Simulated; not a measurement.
# Run report: PbO, single-point calculation

PbO (Pbcm, 8 atoms in the cell), computed with DFT, PBE, plane waves, PAW, no spin polarisation.

The structure derives from an entry of the Crystallography Open Database. Figures and captions count atoms from 1; the log counts them from 0 in places.

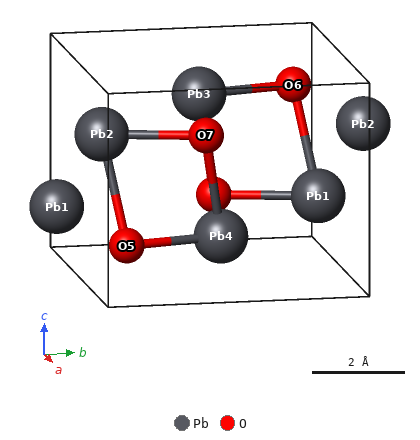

The structure (ball-and-stick view of the cell of the calculation, seen slightly off an axis; atoms are numbered from 1 in the order of the input). Near neighbours in the crystal (not all of them lie inside the picture): Pb has 4 O at 2.25 to 2.50 Å; O has 4 Pb at 2.25 to 2.50 Å.

Input file
```yaml
crystal:
  lattice:
    - [6.4884674896, 0.0, 0.0]
    - [0.0, 5.8426866948, 0.0]
    - [0.0, 0.0, 4.787532215]
  atoms:
    - { symbol: Pb, position: [0.2088765671, -0.0222152776, 0.25] }
    - { symbol: Pb, position: [0.7911234329, 1.0222152776, 0.75] }
    - { symbol: Pb, position: [0.2088765671, 0.5222152776, 0.75] }
    - { symbol: Pb, position: [0.7911234329, 0.4777847224, 0.25] }
    - { symbol: O, position: [0.878930301, 0.0982007398, 0.25] }
    - { symbol: O, position: [0.121069699, 0.9017992602, 0.75] }
    - { symbol: O, position: [0.878930301, 0.4017992602, 0.75] }
    - { symbol: O, position: [0.121069699, 0.5982007398, 0.25] }
basis:
  ecutwfc: 420
kpoints:
  mp_grid: { grid: [2, 2, 4] }
  band_path:
    path:
      - [[0.0, 0.0, 0.0], [0.5, 0.0, 0.0], [0.5, 0.5, 0.0], [0.0, 0.5, 0.0], [0.0, 0.0, 0.0], [0.0, 0.0, 0.5], [0.5, 0.0, 0.5], [0.5, 0.5, 0.5], [0.0, 0.5, 0.5], [0.0, 0.0, 0.5]]
      - [[0.5, 0.0, 0.0], [0.5, 0.0, 0.5]]
      - [[0.0, 0.5, 0.0], [0.0, 0.5, 0.5]]
      - [[0.5, 0.5, 0.0], [0.5, 0.5, 0.5]]
    npoints: 14
hamiltonian:
  xc: pbe
scf:
  occupations: { method: fixed }
  n_extra_bands: 20
output:
  forces: true
  stress: true
  eigenvalues: true
  populations: true
  dos: { projected: true, de: 0.02, nscf_kmesh: { grid: [3, 3, 6] } }
  bader: true
  write_density: true
  write_potential: true
  elf: true
  volumetric_format: npy
```

Machine: 2 threads of Intel Xeon (Granite Rapids), 32 GiB of memory available, shared host.

Launch command:
```bash
dft run input.yaml --threads 2 --pin off --max-ram 5120MiB --backend cpu --events-out ev --progress --plain --runs-dir out
```

Log
```
scf.n_extra_bands = 20 over 40 filled bands (N_el = 80.0): the run solves 60 bands
Engine: dft, x86_64-unknown-linux-gnu
Pseudopotentials: kind: paw
Pseudopotential: Pb, paw, valence charge 14, recommended cutoff 420 eV (normal), Pb.paw
Pseudopotential: O, paw, valence charge 6, recommended cutoff 420 eV (normal), O.paw
Functional definition: PBE
  parameter kappa = 0.804
  parameter beta = 0.06672455060314922
  exchange = pbe_x(kappa = kappa, mu = beta*pi^2/3)
  correlation = pbe_c(beta = beta)
Crystal: 8 atoms, lattice volume = 181.496 Å³
Basis set: ecut = 420 eV, 3567 PW (Γ), exchange–correlation on 90×80×72 points (8 copies of the dense FFT grid, shifted against one another)
Bands: 60, of which v1, the nominal top of the filled ones, is band 40 counted from 1 (39 counted from 0)
Symmetry: 8 space group operations
Space group: Pbcm (ITA 57), of the structure as read, at distance tolerance 5.7e-5 Å
k-points: 12 of 16
Non-local potential: Pb, projectors of the file, l = 0: 2, l = 1: 2, l = 2: 2, l = 3: 2
Non-local potential: O, projectors of the file, l = 0: 2, l = 1: 2, l = 2: 1
PAW form: soft (Blöchl's): semilocal exchange-correlation on the pseudo side does not see the compensation charge
PAW one-centre angular grid: Pb, 590 points (default); XC on 64 Gauss nodes
PAW one-centre angular grid: O, 110 points (default); XC on 64 Gauss nodes
Initial density: superposition of atomic densities (neutral atoms: chi_scale 0, normalization atom), corrected by the library's trained network
Initial wavefunctions: pseudopotential atomic-orbital guess
Functional: x = pbe(κ = 0.804, μ = 0.2195149727645171), c = pbe(β = 0.06672455060314922)
SCF iter   1: F=—  HF=-49894.157235 eV  |F-HF|=—  |Δ(HF+E_count)|=         —  Δρ=1.79e-3  dr2=6.93e-3  ethr=1.77e-3  ⟨swp⟩=4.7  Hψ=2608  notcnv=0  defer=209
preconditioner: auto → Resta (q_TF=auto, 2.380 Å⁻¹)  ε∞=2.8  [insulator: Δε(μ)=2.511 eV  Ē_g=18.189 eV  n_scr=42 (ndim 8)  ℏωp=24.7 eV  f_vac=0.137  ε∞_Penn≈2.8]
SCF iter   2: F=—  HF=-49894.158563 eV  |F-HF|=—  |Δ(HF+E_count)|=   1.33e-3  Δρ=1.12e-3  dr2=1.41e-3  ethr=8.66e-6  ⟨swp⟩=2.4  Hψ=1340  notcnv=0  defer=212
SCF iter   3: F=—  HF=-49894.158942 eV  |F-HF|=—  |Δ(HF+E_count)|=   3.79e-4  Δρ=5.50e-4  dr2=5.12e-4  ethr=1.77e-6  ⟨swp⟩=2.0  Hψ=860  notcnv=0  defer=212
SCF iter   4: F=—  HF=-49894.159142 eV  |F-HF|=—  |Δ(HF+E_count)|=   2.00e-4  Δρ=1.50e-4  dr2=4.67e-5  ethr=6.40e-7  ⟨swp⟩=2.0  Hψ=745  notcnv=0  defer=212
SCF iter   5: F=—  HF=-49894.159219 eV  |F-HF|=—  |Δ(HF+E_count)|=   7.68e-5  Δρ=3.56e-5  dr2=2.47e-6  ethr=5.84e-8  ⟨swp⟩=2.0  Hψ=744  notcnv=0  defer=205
SCF iter   6: F=—  HF=-49894.159223 eV  |F-HF|=—  |Δ(HF+E_count)|=   3.95e-6  Δρ=8.33e-6  dr2=1.76e-7  ethr=3.09e-9  ⟨swp⟩=2.8  Hψ=1002  notcnv=0  defer=206
SCF iter   7: F=-49894.159223 eV  HF=-49894.159223 eV  |F-HF|=9.82e-9  |Δ(HF+E_count)|=   2.72e-7  Δρ=2.12e-6  dr2=9.79e-9  ethr=1.25e-10  ⟨swp⟩=22.0  Hψ=7244  notcnv=0
SCF 1 converged in 7 iterations: F = -49894.159223 eV  dr2 = 9.79e-9
  greatest PAW one-centre occupation: 0.983 electrons in one spin orbital (limit 2), on the Pb atom at site 3 (counted from 0), in its partial waves of l = 2
```

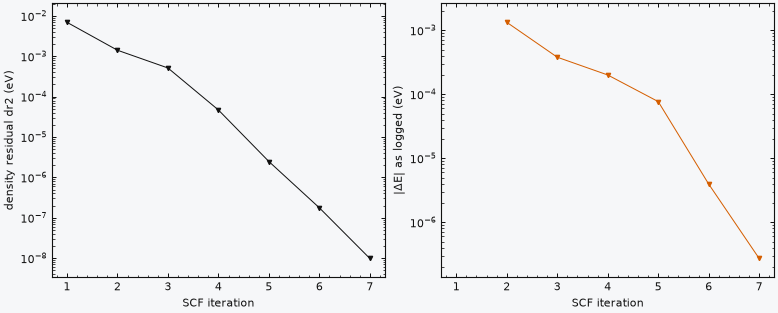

Convergence of the self-consistent field: density residual dr2 and size of the energy change against the SCF iteration. The residual falls at every step.

```
NSCF: frozen V_eff on 172 k-points
NSCF: frozen V_eff on 16 k-points
SCF converged after 7 iterations
Free energy (F): -49894.159223 eV
Harris-Foulkes:  -49894.159223 eV  (|F-HF|=9.82e-9)
Internal energy: -49894.159223 eV  (E = F + TS)
E sigma→0 (E₀):  -49894.159223 eV
Fermi energy:    6.332716 eV
--- Per-component energies (eV) ---
  E_band       = -332.811487
  E_kinetic    = 1848.575733
  E_local      = -7424.862863  (includes V_loc(G=0)·N_el)
  E_nonlocal   = 1595.286508
  E_hartree    = 3016.143133
  E_xc         = -1176.310693
  E_vxc        = -903.568585  (∫ρ·V_xc dr)
  E_paw        = -42254.153108  (= ΣΔE_a)
  E_vpaw       = -1480.541217  (= ΣTr[D̂ρ^β])
  E_aug_tail   = 0.009614  (compensation charges beyond the density's cutoff)
  E_ewald      = -5498.847547
  E_smearing   = -0.000000  (= −TS)
  E_closure    = 0.000000  (closes the sum)
  Σ components = -49894.159223   (vs F -49894.159223, Δ=0.00e0)
--- Forces (eV/Å), atoms counted from 1 ---
  atom   1  Pb    -0.00085984     0.00057721     0.00000000
  atom   2  Pb     0.00085984    -0.00057721     0.00000000
  atom   3  Pb    -0.00085984    -0.00057721     0.00000000
  atom   4  Pb     0.00085984     0.00057721     0.00000000
  atom   5  O     -0.00031361     0.00003955     0.00000000
  atom   6  O      0.00031361    -0.00003955     0.00000000
  atom   7  O     -0.00031361    -0.00003955     0.00000000
  atom   8  O      0.00031361     0.00003955     0.00000000
  max |Σ_I F_I| component: 1.08e-19 eV/Å
--- Stress (GPa, compression-positive) ---
        0.006311       0.000000       0.000000
        0.000000       0.005033       0.000000
        0.000000       0.000000       0.003399
  P = ⅓ Tr σ = 0.0049 GPa (0.049 kbar)
--- Band table (eV; the first three rows and the last of 12) ---
  k-point 0: bands = ["-11.0296", "-11.0113", "-10.9235", "-10.8224", "-9.1768", "-9.1443", "-9.1351", "-9.1163", "-9.0835", "-9.0706", "-9.0602", "-9.0317", "-8.9983", "-8.9909", "-8.9587", "-8.9501", "-8.9465", "-8.9376", "-8.9273", "-8.9138", "-8.8971", "-7.9365", "-7.9348", "-7.7971", "-0.6117", "-0.1773", "0.5986", "0.6826", "2.1534", "2.6396", "2.8361", "3.6710", "3.9086", "4.5665", "4.5909", "4.7178", "5.1366", "5.2688", "6.1731", "6.3327", "9.4872", "9.5789", "11.0692", "11.3509", "11.6628", "11.9684", "12.7478", "13.1553", "13.4204", "13.7277", "14.0247", "14.2258", "15.0253", "15.4813", "16.0159", "16.0790", "16.5021", "16.5215", "16.9625", "18.5501"]
  k-point 1: bands = ["-10.9578", "-10.9011", "-10.8791", "-10.7762", "-9.1474", "-9.1384", "-9.1317", "-9.0955", "-9.0670", "-9.0654", "-9.0624", "-9.0277", "-9.0019", "-8.9994", "-8.9763", "-8.9629", "-8.9493", "-8.9418", "-8.9416", "-8.9348", "-8.8635", "-8.0766", "-7.9836", "-7.9819", "-0.8995", "-0.6777", "0.0843", "0.3140", "2.8492", "2.9099", "3.4280", "4.3407", "4.3435", "4.3730", "4.6968", "4.7914", "5.1742", "5.8097", "5.8178", "6.2939", "9.6570", "10.0381", "10.7167", "11.2307", "11.3067", "11.5596", "12.1114", "12.4076", "12.6310", "13.0726", "13.3036", "13.4032", "15.2723", "16.3377", "17.0701", "17.2989", "17.5677", "17.6441", "17.7986", "17.9742"]
  k-point 2: bands = ["-10.8579", "-10.8579", "-10.7548", "-10.7548", "-9.1304", "-9.1304", "-9.0831", "-9.0831", "-9.0513", "-9.0513", "-9.0392", "-9.0392", "-9.0097", "-9.0097", "-8.9997", "-8.9997", "-8.9607", "-8.9607", "-8.9469", "-8.9469", "-8.5987", "-8.5987", "-8.0346", "-8.0346", "-1.1094", "-1.1094", "-0.0908", "-0.0908", "3.4989", "3.4989", "3.6015", "3.6015", "4.7821", "4.7821", "5.2051", "5.2051", "5.5448", "5.5448", "6.0615", "6.0615", "10.2558", "10.2558", "10.6983", "10.6983", "11.0112", "11.0112", "11.2906", "11.2906", "12.4043", "12.4043", "13.3825", "13.3825", "15.9579", "15.9579", "17.6260", "17.6260", "17.6988", "17.6988", "20.0406", "20.0406"]
  k-point 11: bands = ["-10.7913", "-10.7913", "-10.7913", "-10.7913", "-9.1109", "-9.1109", "-9.1109", "-9.1109", "-9.0633", "-9.0633", "-9.0633", "-9.0633", "-8.9701", "-8.9701", "-8.9701", "-8.9701", "-8.9422", "-8.9422", "-8.9422", "-8.9422", "-8.3804", "-8.3804", "-8.3804", "-8.3804", "-0.7554", "-0.7554", "-0.7554", "-0.7554", "4.2591", "4.2591", "4.2591", "4.2591", "4.8770", "4.8770", "4.8770", "4.8770", "5.7847", "5.7847", "5.7847", "5.7847", "8.8286", "8.8286", "8.8286", "8.8286", "12.7169", "12.7169", "12.7169", "12.7169", "13.5999", "13.5999", "13.5999", "13.5999", "15.5420", "15.5420", "15.5420", "15.5420", "17.5110", "17.5110", "17.5110", "17.5110"]
--- Löwdin populations: 8 sites ---
  site symbol       q [e]
     0     Pb     13.1625
     1     Pb     13.1625
     2     Pb     13.1625
     3     Pb     13.1625
     4      O      6.7636
     5      O      6.7636
     6      O      6.7636
     7      O      6.7636
  spilling = 0.003695 (of n_electrons = 80.000000)
--- Bader charges: 8 sites ---
  site symbol  charge [e]  shift [e]
     0     Pb      1.1791     0.0001
     1     Pb      1.1791     0.0001
     2     Pb      1.1791     0.0001
     3     Pb      1.1791     0.0001
     4      O     -1.1791     0.0001
     5      O     -1.1791     0.0001
     6      O     -1.1791     0.0001
     7      O     -1.1791     0.0001
  estimated error of the sums over rays = 2.0e-4 e
```

File bader_charges.tsv
```
# site	symbol	x_ang	y_ang	z_ang	partial_charge_e	electrons	volume_ang3	relative_density_drop	shared_charge_e	partial_wave_shift_e
# quadrature_error_electrons = 2.0e-4
0	Pb	1.3553	-0.1298	1.1969	1.17908	80.82092	30.26	-	1.17908	0.00009
1	Pb	5.1332	5.9725	3.5906	1.17908	80.82092	30.26	-	1.17908	0.00009
2	Pb	1.3553	3.0511	3.5906	1.17907	80.82093	30.26	-	1.17907	0.00009
3	Pb	5.1332	2.7915	1.1969	1.17907	80.82093	30.26	-	1.17907	0.00009
4	O	5.7029	0.5738	1.1969	-1.17907	9.17907	15.11	-	-1.17907	0.00009
5	O	0.7856	5.2689	3.5906	-1.17907	9.17907	15.11	-	-1.17907	0.00009
6	O	5.7029	2.3476	3.5906	-1.17908	9.17908	15.11	-	-1.17908	0.00009
7	O	0.7856	3.4951	1.1969	-1.17908	9.17908	15.11	-	-1.17908	0.00009
```

Summary

| quantity | value |
| --- | --- |
| outcome | converged |
| space group (tolerance 0.01 Å) | Pbcm (57) |
| electrons treated | 80 |
| free energy | −49894.1592 eV |
| Fermi energy | 6.333 eV |
| gap on the k-point mesh | 2.50 eV |
| gap on the band path | 2.28 eV |
| pressure | 0.00 GPa |
| largest force (length of the vector) | 0.001 eV/Å |
| wall time | 41 s (CPU time 81 s) |
| peak memory | 1.1 GiB |

Notes

These settings are looser than, or depart from, a standard set-up, so the numbers are not reference values for this system. Spin–orbit coupling is left out, which matters for Pb.
